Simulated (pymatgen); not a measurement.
# CsGaH₄ in two crystal structures

CsGaH₄ is shown here in two structures: tetragonal P4₂/nmc with a = 5.565 Å and c = 7.774 Å, and orthorhombic Pnma with a = 10.196 Å, b = 6.105 Å and c = 8.112 Å; both cells were computed by DFT. Both patterns are computed, not measured: kinematic X-ray intensities for Cu Kα₁ radiation (1.5406 Å) from 2° to 40°, with the atoms at rest and neutral spherical atoms. Lines under 1 % of the strongest are left out.

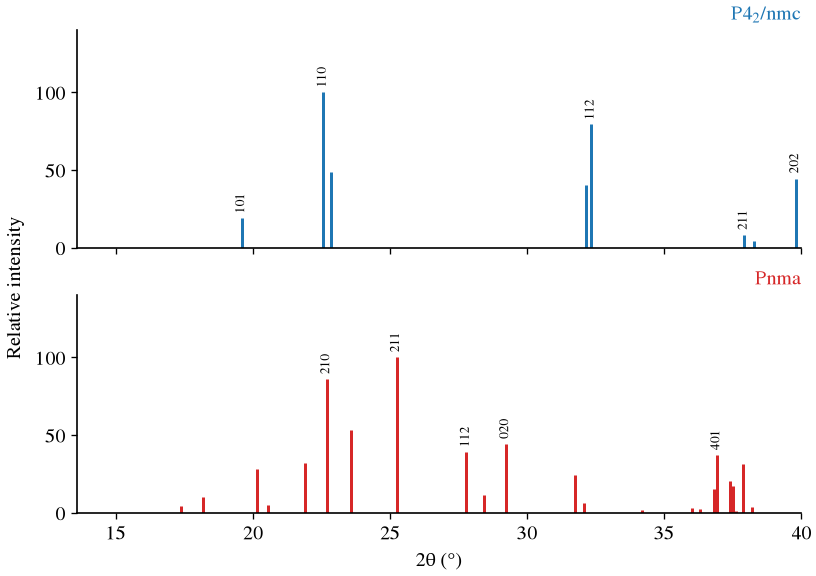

A line at 39.81° (44 %) points to P4₂/nmc: Pnma has none within 0.6° of it. A line at 25.25° (100 %) points to Pnma: P4₂/nmc has none within 0.6° of it. The P4₂/nmc form takes 20.1 Å³ an atom, the Pnma form 21.0 Å³. The simulation doesn't tell which of the two is stable.

Measured cost of the runs behind these results (pymatgen, X-ray powder pattern, CsGaH4): 2 runs, 1.4 to 1.5 s each, on 1 thread of Arm Neoverse V1, shared host.
